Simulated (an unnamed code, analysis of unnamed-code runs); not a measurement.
# SrAl2S4 (Cccm): V_S (site 1), q = 0, part 2 of 2

Wanted: the geometry of V_S (site 1) at charge 0 in SrAl2S4 (Cccm), and the states that it brings. We take a cell of 56 host atoms with 1 S taken out.

unnamed code; plane-wave PAW DFT, PBEsol; relaxation and single points of a defect supercell.

So far: Set-up; Relaxing the atoms, PBEsol.

## 3. Single point

Level of this step: plane-wave PAW DFT, PBEsol; single point of a neutral defect supercell on the structure relaxed with PBEsol (unnamed code).

This run also reports how far each state near the gap is spread.

q0.point/input.yaml reads:

```yaml
crystal:
  checkpoint: "../q0.relax_smeared.run"
  host: checkpoint
basis:
  ecutwfc: 420
  xc_grid: 2
hamiltonian:
  xc: pbesol
kpoints:
  mp_grid: { grid: [1, 1, 1] }
scf:
  occupations: { method: fermi_dirac, width: 0.01 }
  max_iter: 60
output:
  forces: true
  eigenvalues: true
  charged_corrections:
    epsilon: [5.15, 4.65, 4.64]
    static_epsilon: [9.32, 8.46, 7.92]
    defect_position: [0.323636, 0.676364, 0.591067]
  eigenstates: { localisation: true }
  populations: true
  band_densities: [{ bands: [v1, v1] }, { bands: [c1, c1] }]
  write_density: true
  write_potential: true
  volumetric_format: npy
  elf: true
checkpoint:
  read: "../q0.relax_smeared.run"
  write: "../q0.point.run"
  compress: false
  write_wavefunctions: false
  write_every: 100000
```

On the command line:

```
$ dft run input.yaml --threads 4 --pin off --max-ram 7536MiB --backend cpu --events-out ev --progress --plain --runs-dir out
```

Numbers of over 12 decimals in the logs are rounded to 6 here.

Output:

```text
[...]
crystal.checkpoint: the structure is that of <dir>, a `relax` run, at its step 7: its result, under pbesol at a charge of 0 e; 55 atoms read, 0 with a starting moment; crystal.structure_sha256 for this input is
[...]
Crystal: 55 atoms, lattice volume = 1277.713 Å³
Basis set: ecut = 420 eV, 24919 PW (Γ), exchange–correlation on 200×162×160 points (8 copies of the dense FFT grid, shifted against one another)
Bands: 212, of which v1, the nominal top of the filled ones, is band 157 counted from 1 (156 counted from 0)
Symmetry: 1 space group operations
[...]
k-points: 1
[...]
SCF iter   1: F=—  HF=-63841.189934 eV  |F-HF|=—  |Δ(HF+E_count)|=         —  Δρ=1.14e-6  dr2=2.55e-8  ethr=2.57e-11  ⟨swp⟩=5.0  Hψ=527  notcnv=0
[...]
SCF iter   2: F=-63841.189934 eV  HF=-63841.189934 eV  |F-HF|=1.59e-8  |Δ(HF+E_count)|=   1.58e-8  Δρ=6.77e-7  dr2=9.42e-9  ethr=8.11e-12  ⟨swp⟩=8.0  Hψ=1212  notcnv=0
SCF 1 converged in 2 iterations: F = -63841.189934 eV  dr2 = 9.42e-9
[...]
SCF converged after 2 iterations
Free energy (F): -63841.189934 eV
[...]
Internal energy: -63841.189934 eV  (E = F + TS)
E sigma→0 (E₀):  -63841.189934 eV
Fermi energy:    6.557679 eV
[...]
--- Forces (eV/Å), atoms counted from 1 ---
  atom   1  Sr    -0.00026104    -0.00033342     0.00117406
  atom   2  Sr     0.00208461     0.00098132     0.00211835
  [... 3 atoms left out ...]
  atom   6  Sr     0.00220291    -0.00036296    -0.00289662
  [... 3 atoms left out ...]
  atom  10  Al     0.00313663    -0.00850130    -0.00011365
  [... 1 atom left out ...]
  atom  12  Al    -0.00079842     0.00201403    -0.00007749
  atom  13  Al    -0.00560061    -0.00734473    -0.00015827
  [... 14 atoms left out ...]
  atom  28  S      0.00008422     0.00029201     0.00018093
  atom  29  S     -0.00235919    -0.00193667    -0.00007875
  atom  30  S      0.00136892     0.00084202     0.00005794
  [... 14 atoms left out ...]
  atom  45  S     -0.00302614     0.00238358     0.00081552
  [... 9 atoms left out ...]
  atom  55  S     -0.00264223     0.00236268    -0.00086670
  max |Σ_I F_I| component: 9.96e-6 eV/Å
--- Band table (eV) ---
[...]
--- Löwdin populations: 55 sites ---
  site symbol       q [e]
     0     Sr      8.3181
     1     Sr      8.3106
  [... 3 atoms left out ...]
     5     Sr      8.3106
  [... 3 atoms left out ...]
     9     Al      2.7486
  [... 1 atom left out ...]
    11     Al      2.4553
    12     Al      2.7279
  [... 14 atoms left out ...]
    27      S      6.6067
    28      S      6.5907
    29      S      6.5801
  [... 14 atoms left out ...]
    44      S      6.5676
  [... 9 atoms left out ...]
    54      S      6.5676
  spilling = 0.012407 (of n_electrons = 314.000000)
--- Band densities, each state counted as filled ---
  window                                       electrons  max residual (eV)  cut levels
  bands: [v1, v1]                               2.000000             2.4e-9           0
  bands: [c1, c1]                               2.000000             3.7e-5           0
```

Wall time 5.4 s (4 threads of Arm Neoverse V2, shared host); peak memory 1.3 GiB.

States next to the filling edge at the first k-point, on the run's own zero (eigenstates.tsv). The participation number counts the atoms that a state is spread over, of 55; bands count from 0.

```csv
spin,band,energy (eV),occupation,participation,largest share on,share
both,151,4.109,2.00,27.7,S26,0.09
both,152,4.128,2.00,17.7,S26,0.11
both,153,4.199,2.00,20.2,S44,0.07
both,154,4.239,2.00,19.5,S32,0.07
both,155,4.246,2.00,18.5,S28,0.10
both,156,5.186,2.00,6.1,Al13,0.27
both,157,7.929,0.00,10.0,Al13,0.22
both,158,8.130,0.00,39.7,Sr4,0.05
both,159,8.204,0.00,38.7,Al9,0.07
both,160,8.278,0.00,43.0,Sr3,0.04
both,161,8.395,0.00,15.0,Al13,0.16
```

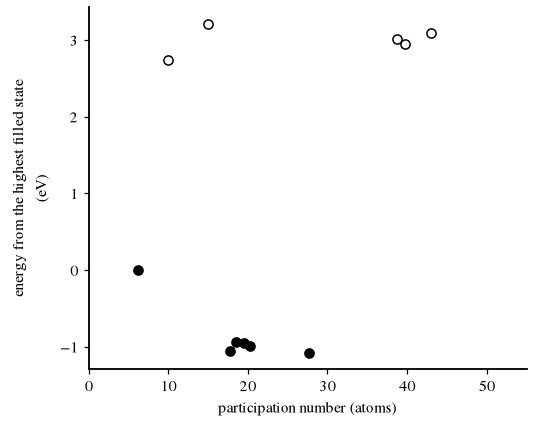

States next to the filling edge at the first k-point: energy against spread. Filled marks are occupied, open marks empty.

Under PBEsol at the zone centre alone, the highest filled state is spread over 6 of 55 atoms, and the lowest empty one, 2.74 eV above it, is spread over 10 of 55 atoms.

Valence electrons by atom (Löwdin), nearest atoms first, with the excess over far atoms of the same element, which can also hold differences between inequivalent host sites (the log counts sites from 0):

```csv
atom,distance from the centre (Å),electrons,excess
Al13,2.02,2.728,0.275
Al10,2.18,2.749,0.295
Sr6,3.11,8.311,-0.005
Sr2,3.12,8.311,-0.005
S29,3.18,6.591,0.019
S28,3.54,6.607,0.035
S30,3.65,6.580,0.009
S55,3.69,6.568,-0.004
```

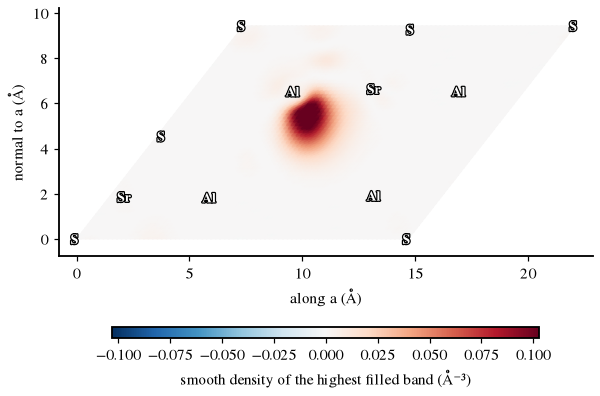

Smooth density of the highest filled band in the ab plane at fractional z = 0.591, through the centre, with atoms of Sr and Al and S within 0.45 Å of it.

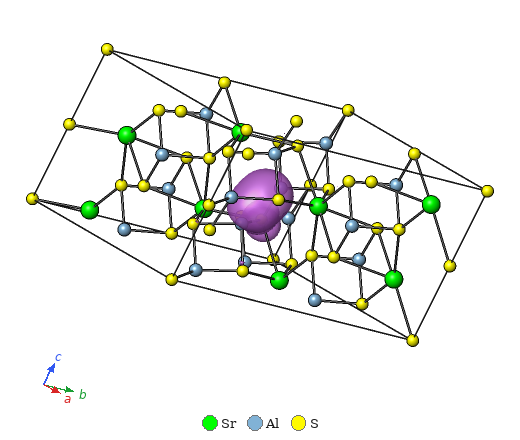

Surface of smooth density of the highest filled band = 0.029 Å⁻³, which holds about 50 % of the integral of its size. Bonds to atoms that aren't drawn are left out.

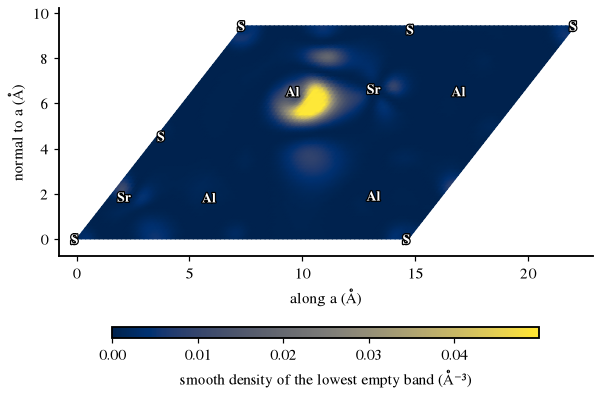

Smooth density of the lowest empty band in the ab plane at fractional z = 0.591, through the centre, with atoms of Sr and Al and S within 0.45 Å of it.

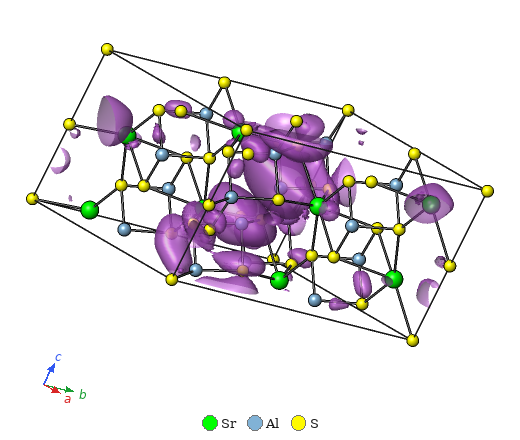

Surface of smooth density of the lowest empty band = 0.0041 Å⁻³, which holds about 70 % of the integral of its size. Bonds to atoms that aren't drawn are left out.

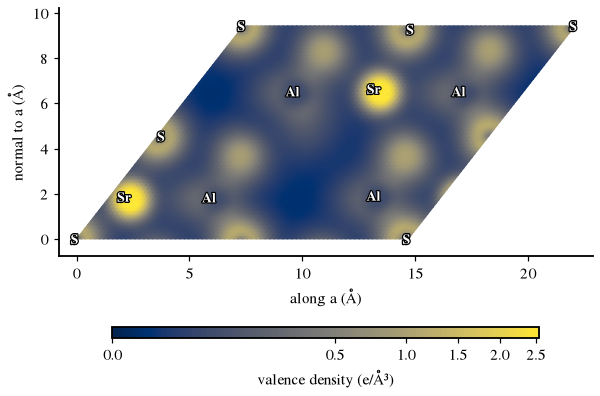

Valence density in the ab plane at fractional z = 0.591, through the centre, with atoms of Sr and Al and S within 0.45 Å of it. It is the smooth field of the valence electrons, not physical close to the nuclei. The colour scale is stretched toward low values.

From the caveats of place-levels on the PBEsol run of this state at the zone centre alone, each cut to its opening words:

- charge 0: its only k-point is the zone centre, where a defect's energies can be off by tenths of an eV or more

## 4. Outcome

| Quantity | Value |
| --- | --- |
| charge | 0 |
| total moment | none, the run has no spin polarisation |
| energy gained in the first finished relaxation of this state as set up | 0.99 eV, from the randomly displaced start |
| largest displacement from the ideal sites | 0.26 Å |
| atoms nearest to the centre | Al 2.02, Al 2.18, Sr 3.11, Sr 3.12, S 3.18, S 3.54 Å |
| highest filled state at the first k-point | spread over 6 of 55 atoms |
| lowest empty state at the first k-point | 2.74 eV above it, spread over 10 of 55 atoms |

What this shows: At charge 0 the cell relaxes by 0.99 eV from its start (a figure that depends in part on that start) in its first finished relaxation; after the last one (PBEsol) atoms stand up to 0.26 Å from the ideal sites; at the first k-point the highest filled state is spread over 6 of 55 atoms and the lowest empty one lies 2.74 eV above it. place-levels (PBEsol) holds charge 0 at 0 μB, and puts (+1/0) at 1.26 eV above the valence top, with a gap of 3.80 eV. The energy fell by 0.992 eV from the randomly displaced start; against the sites as typed, Al13 ends farthest off, by 0.26 Å, once the mean shift is taken out. Limits: sampling at the zone centre alone can move energies of charged and open-shell states by tenths of an eV or more in cells of this size; PBEsol makes the gap too small and tends to spread out bound carriers.

[Logs are printed without paths, hosts, clocks, repeated set-up lines and the standing remarks that a program may print on its own settings, such as how far it seeks lower states.]

[Hosts, paths, dates, database ids (printed as entryN), source tags and the programs' standing remarks are cut or masked in the printed files.]

[A defect's name tells the site on which it was built; relaxed atoms can leave that site.]

[For some hosts the program warned that the k-mesh of the response run may be too coarse for force constants and the static dielectric constant; such warnings are not shown here.]
